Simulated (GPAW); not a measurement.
The Se K edge of atom 2 in TaSe2 (R3m), with 3 Ta at 2.61 Å (pyramidal, site symmetry 3m), was computed in 2 ways: excited-electron core hole (neutral cell) and no core hole. Program and functional: GPAW, LDA, without spin-orbit coupling, Gaussian full width 2.33 eV up to 4 eV, rising linearly to 3.5 eV at 25 eV; cells of 3 and 12 atoms (the run without a hole in the smaller).

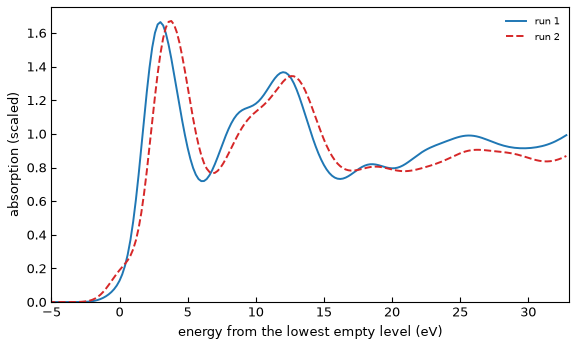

Each run is counted from its own lowest empty level or Fermi level and scaled to a mean of 1 over its first 20 eV.

Q: Which run is which?

Run 1: excited-electron core hole (neutral cell) (area from −2 to 6 eV 6.2, main maxima 3.0 eV (1.66), 12.0 eV (1.37) and 25.6 eV (0.99)). Run 2: no core hole (area from −2 to 6 eV 6.2, main maxima 3.8 eV (1.67), 12.6 eV (1.34) and 26.2 eV (0.91)). With each curve scaled to its own mean, the area from −2 to 6 eV with the hole is 6.2 against 6.2, and the centre of weight from −1 to 20 eV moves by -0.2 eV (first and strongest maxima below 20 eV: 3.8 eV (1.67) and 12.6 eV (1.34) without the hole, 3.0 eV (1.66) and 12.0 eV (1.37) with it); the shape changes all the same, by 15 % r.m.s.

Run times and hardware (GPAW, LDA, TaSe2, cutoff 430 eV), all on 4 MPI ranks of Arm Neoverse V2, shared host:

| run | atoms | k-mesh | spectrum's k-mesh | empty bands | core hole | wall time |
| --- | --- | --- | --- | --- | --- | --- |
| SCF | 3 | 8×8×8 | – | – | – | 66 s |
| core-level spectrum | 3 | 11×11×11 | 9×9×9 | 50 | – | 5.6 min |
| core-level spectrum | 12 | 4×4×4 | 5×5×5 | 190 | XCH | 8.5 min |

[Hosts, paths, dates, database ids (printed as entryN), source tags and the programs' standing remarks are cut or masked in the printed files.]

[Lists of maxima count a maximum above −3 eV only where it reaches 4 % of the highest in the window and stands out from its surroundings by 2 % of it (1.5 % where it reaches 55 %); shoulders and weaker maxima are passed over, and of the rest the first, up to two pre-edge ones and the few strongest are named.]
